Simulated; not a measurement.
# Charge state +1 of V_Al in AlH3 (R-3c), part 2 of 2

Wanted: the geometry of V_Al at charge +1 in AlH3 (R-3c), and the states that it brings. We take a cell of 64 host atoms with 1 Al taken out.

Plane-wave PAW DFT, PBEsol; relaxation and single points of a defect supercell at fixed charge in a uniform background.

So far: The structure; Relaxation, PBEsol.

### 2. Relaxation, PBEsol (continued)

Level of this step: plane-wave PAW DFT, PBEsol; relaxation of all atoms of a defect supercell at fixed charge in a uniform background.

The steps of the relaxation (22 of 27):

```tsv
step	energy less that of the first step (eV)	largest force component (eV/Å)
1	0.0000	0.8411
2	-1.2430	0.5652
3	-2.0832	0.5162
5	-3.2320	0.2907
6	-3.5154	0.3240
7	-3.9155	0.9308
8	-4.7024	1.5336
10	-6.3275	1.0237
11	-6.9088	0.5782
12	-7.3460	0.5513
13	-7.6183	0.3623
15	-7.8409	0.2718
16	-7.9190	0.2373
17	-7.9930	0.4126
18	-8.0544	0.6969
20	-8.1338	0.1733
21	-7.8635	0.7766
22	-8.1556	0.2284
23	-8.1612	0.1441
25	-8.1389	0.1973
26	-8.1645	0.0140
27	-8.1646	0.0041
```

Relaxation steps 21, 25 were tried and not accepted.

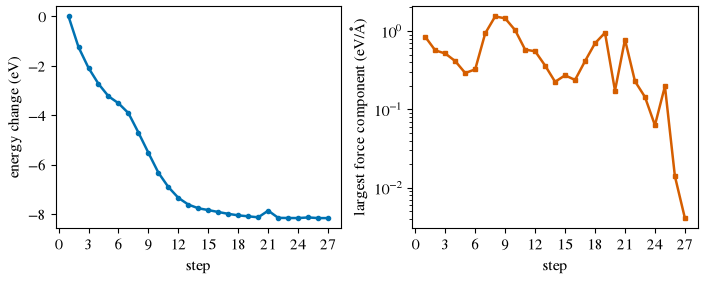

Energy and largest force along the relaxation.

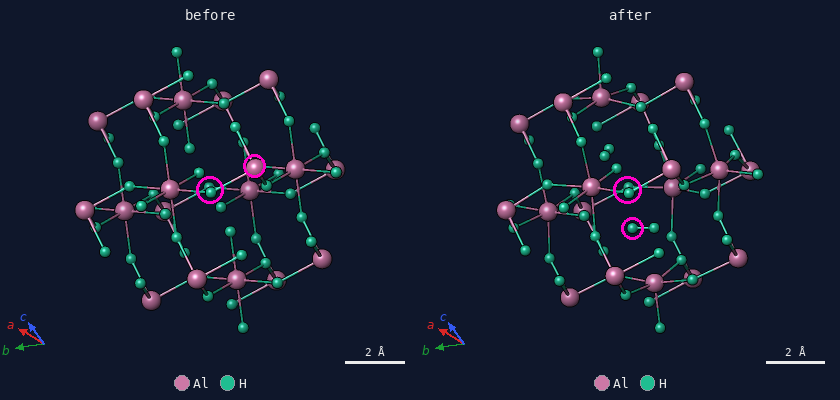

Before and after: the atoms that start within 5 Å of the centre. H13, which moves most, is ringed if it is among them. A ring with no atom in it marks the empty centre.

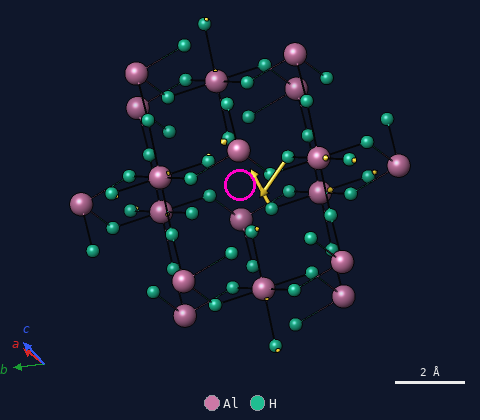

Displacements in the relaxation from the typed sites near the centre, scaled, the mean shift taken out; the longest in the cell stands for 2.56 Å. A ring marks the centre wherever it is empty.

The atoms that moved most (Å, from the sites as typed, ahead of the random displacement, the mean shift of all atoms taken out):

```tsv
atom	dx	dy	dz	length
H13	-1.938	1.623	0.433	2.565
H38	0.916	-1.077	1.836	2.317
H43	-0.456	-0.078	0.107	0.475
Al33	0.328	0.035	-0.248	0.412
Al9	-0.120	-0.269	-0.219	0.367
H36	0.290	-0.097	-0.162	0.346
Al2	0.167	-0.052	-0.264	0.317
H16	-0.100	-0.176	-0.217	0.296
```

The largest force component ends at 0.0041 eV/Å, within the tolerance of 0.01 eV/Å. The energy fell by 8.16 eV, counted from the randomly displaced start.

Neighbours of the ideal centre at the end:

```tsv
atom	distance (Å)
H13	1.434
H43	1.460
H56	1.754
H28	1.765
H23	1.784
H38	1.885
Al25	3.013
H52	3.029
H27	3.034
H48	3.040
Al49	3.044
H39	3.088
```

Among the atoms that came to bonding distance: H23–H13 0.79 Å (from 2.46); H38–H43 0.79 Å (from 2.42).

### 3. Levels and charges at this geometry

Defect states can disperse in a cell of this size, so the energy is taken again at a 2×2×2 shifted mesh, on the relaxed structure. This run also reports how far each state near the gap is spread.

The sampling is now a 2×2×2 shifted mesh.

The input, qp1.point/input.yaml:

```yaml
crystal:
  checkpoint: "../qp1.relax.run"
  host: checkpoint
total_charge: 1
basis:
  ecutwfc: 420
  xc_grid: 2
hamiltonian:
  xc: pbesol
kpoints:
  mp_grid: { grid: [2, 2, 2], shift: [0.5, 0.5, 0.5] }
scf:
  occupations: { method: fermi_dirac, width: 0.01 }
  max_iter: 100
output:
  forces: true
  eigenvalues: true
  charged_corrections:
    epsilon: [4.97, 4.97, 5.17]
    static_epsilon: [11.61, 11.61, 14.44]
    defect_position: [0.5, 0.5, 0.5]
  eigenstates: { localisation: true }
  populations: true
checkpoint:
  read: "../qp1.relax.run"
  write: "../qp1.point.run"
  compress: false
  write_wavefunctions: false
  write_every: 100000
```

Started as:

```sh
$ dft run input.yaml --threads 2 --pin off --max-ram 3768MiB --backend cpu --events-out ev --progress --plain --runs-dir out
```

Numbers of over 12 decimals in the logs are rounded to 6 here.

Output:

```text
[...]
crystal.checkpoint: the structure is that of <dir>, a `relax` run, at its step 27: its result, under pbesol at a charge of 1 e; 63 atoms read, 0 with a starting moment; crystal.structure_sha256 for this input is
[...]
Crystal: 63 atoms, lattice volume = 513.518 Å³
Basis set: ecut = 420 eV, 10017 PW (Γ), exchange–correlation on 128×128×128 points (8 copies of the dense FFT grid, shifted against one another)
Bands: 109, of which v1, the nominal top of the filled ones, is band 46 counted from 1 (45 counted from 0)
Symmetry: 1 space group operations
[...]
k-points: 4 of 8 (time reversal used)
[...]
iter 1 solved again at ethr=3.63e-5 eV; its pass at ethr=3.10e-3 eV (dr2=3.34e-2 eV) is discarded
[...]
SCF iter   6: F=-8620.227029 eV  HF=-8620.227029 eV  |F-HF|=6.58e-8  |Δ(HF+E_count)|=   1.80e-6  Δρ=2.03e-6  dr2=5.07e-8  ethr=1.09e-10  ⟨swp⟩=11.5  Hψ=2729  notcnv=0
SCF 1 converged in 6 iterations: F = -8620.227029 eV  dr2 = 5.07e-8
[...]
SCF converged after 6 iterations
Free energy (F): -8620.227029 eV
[...]
Internal energy: -8620.227029 eV  (E = F + TS)
E sigma→0 (E₀):  -8620.227029 eV
Fermi energy:    2.918612 eV
[...]
--- Forces (eV/Å), atoms counted from 1 ---
  atom   1  Al    -0.02490154     0.00354641    -0.02388940
  atom   2  Al     0.01056326     0.03036199     0.01855013
  [... 10 atoms left out ...]
  atom  13  H      0.06767430    -0.04147520    -0.01311037
  [... 9 atoms left out ...]
  atom  23  H      0.01939845     0.03454553     0.04548368
  [... 1 atom left out ...]
  atom  25  Al     0.00495711     0.05156546    -0.03548155
  [... 1 atom left out ...]
  atom  27  H      0.00906025    -0.08215632     0.04618805
  atom  28  H      0.08091310     0.09034181    -0.16788825
  [... 9 atoms left out ...]
  atom  38  H     -0.00334902     0.00038691    -0.03853891
  [... 4 atoms left out ...]
  atom  43  H     -0.16340109    -0.02118479    -0.11241915
  [... 4 atoms left out ...]
  atom  48  H      0.02540383     0.05351294    -0.03202748
  [... 3 atoms left out ...]
  atom  52  H     -0.04322440     0.00960283    -0.01567343
  [... 3 atoms left out ...]
  atom  56  H      0.05891563    -0.11437403    -0.11385682
  [... 7 atoms left out ...]
  max |Σ_I F_I| component: 3.67e-5 eV/Å
[...]
F Makov-Payne    = n/a  (the rows are of the electrons' constant alone; dft place-levels tells what screens the charge)
[...]
--- Band table (eV) ---
[...]
[... further k-points left out ...]
--- Löwdin populations: 63 sites ---
  site symbol       q [e]
     0     Al      2.3173
     1     Al      2.3441
  [... 10 atoms left out ...]
    12      H      0.8897
  [... 9 atoms left out ...]
    22      H      0.9505
  [... 1 atom left out ...]
    24     Al      2.4203
  [... 1 atom left out ...]
    26      H      1.1984
    27      H      1.2261
  [... 9 atoms left out ...]
    37      H      0.9401
  [... 4 atoms left out ...]
    42      H      0.8907
  [... 4 atoms left out ...]
    47      H      1.1864
  [... 3 atoms left out ...]
    51      H      1.2015
  [... 3 atoms left out ...]
    55      H      1.2213
  [... 7 atoms left out ...]
  spilling = 0.009424 (of n_electrons = 92.000000)
```

Run time: 24 s. Hardware: 2 threads of Arm Neoverse V1, shared host; peak memory 0.93 GiB; 47 s of CPU time.

Under PBEsol at a 2×2×2 shifted mesh the largest force component on this structure is 0.18 eV/Å, so it isn't at rest in these settings.

States next to the filling edge at the first k-point, on the run's own zero (eigenstates.tsv). The participation number counts the atoms that a state is spread over, of 63; bands count from 0.

```tsv
spin	band	energy (eV)	occupation	participation	largest share on	share
both	40	0.640	2.00	34.7	H3	0.06
both	41	0.852	2.00	34.1	H44	0.06
both	42	0.920	2.00	33.2	H63	0.07
both	43	1.019	2.00	26.4	H62	0.08
both	44	1.155	2.00	23.3	H28	0.11
both	45	1.497	2.00	7.5	H28	0.26
both	46	4.214	0.00	43.5	Al9	0.05
both	47	4.743	0.00	53.9	Al33	0.03
both	48	4.819	0.00	57.2	Al10	0.03
both	49	4.918	0.00	54.3	Al57	0.03
both	50	5.310	0.00	54.5	Al33	0.04
```

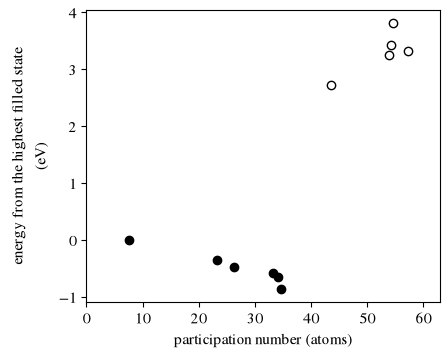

States next to the filling edge at the first k-point: energy against spread. Filled marks are occupied, open marks empty.

Under PBEsol at the first k-point of a 2×2×2 shifted mesh, the highest filled state is spread over 8 of 63 atoms, and the lowest empty one, 2.72 eV above it, is spread over 44 of 63 atoms.

Löwdin populations of the atoms near the centre, and their excess over far atoms of the same element, which can also hold differences between inequivalent host sites (the log counts sites from 0):

```tsv
atom	distance from the centre (Å)	electrons	excess
H13	1.43	0.890	-0.303
H43	1.46	0.891	-0.302
H56	1.75	1.221	0.029
H28	1.76	1.226	0.033
H23	1.78	0.951	-0.242
H38	1.88	0.940	-0.253
Al25	3.01	2.420	0.092
H52	3.03	1.201	0.009
```

From the caveats of place-levels on the PBEsol run of this state at a 2×2×2 shifted mesh, each cut to its opening words:

- charge +1: how wide its charge is, is not read beside other atoms or cores, and a band state would take no correction
- charge +1: its alignment with the host at atomic sites is doubtful: the bonds of the host's hydrogens, which are not read, differ in the charged cell from the host's by [...]
- charge +1: the host's ions (past the first shell or, of a walk that freed a part, those that it held) aren't shown at rest: they stand up to 0.349 Å off their sites, 1.65 [...]
- charge +1: its sublattices stand up to 0.0746 Å off the host's, which by the two runs' forces adds about +0.01 eV to its energy against the host's, and moves the band [...]
- charge +1: its displacements don't fall off away from the defect: farther atoms stand 0.077 Å off the host's places

### 4. What came out

| Property | Result |
| --- | --- |
| charge | +1 |
| total moment | none, the run has no spin polarisation |
| energy gained in the first finished relaxation of this state as set up | 8.16 eV, from the randomly displaced start |
| largest displacement from the ideal sites | 2.56 Å |
| atoms nearest to the centre | H 1.43, H 1.46, H 1.75, H 1.76, H 1.78, H 1.88 Å |
| correction by place-levels, image charge and alignment (PBEsol) | -0.15 eV |
| highest filled state at the first k-point | spread over 8 of 63 atoms |
| lowest empty state at the first k-point | 2.72 eV above it, spread over 44 of 63 atoms |

In words: At charge +1 the cell relaxes by 8.16 eV from its start (a figure that depends in part on that start) in its first finished relaxation; after the last one (PBEsol) atoms stand up to 2.56 Å from the ideal sites; at the first k-point the highest filled state is spread over 8 of 63 atoms and the lowest empty one lies 2.72 eV above it. place-levels (PBEsol) holds charge +1 at 0 μB (lowest) and 2 μB (2.28 eV over the lowest), and puts (+1/0) at 2.43 eV (with band filling) (no change of the lowest state) above the valence top, with a gap of 2.33 eV. The energy fell by 8.165 eV from the randomly displaced start; against the sites as typed, H13 ends farthest off, by 2.56 Å, once the mean shift is taken out. Limits: the images are only 8.7 Å apart; PBEsol makes the gap too small and tends to spread out bound carriers; force components of up to 0.18 eV/Å remain in a run at the final settings.

[Logs are printed without paths, hosts, clocks, repeated set-up lines and the standing remarks that a program may print on its own settings, such as how far it seeks lower states.]

[Hosts, paths, dates, database ids (printed as entryN), source tags and the programs' standing remarks are cut or masked in the printed files.]

[A defect's name tells the site on which it was built; relaxed atoms can leave that site.]

[For some hosts the program warned that the k-mesh of the response run may be too coarse for force constants and the static dielectric constant; such warnings are not shown here.]
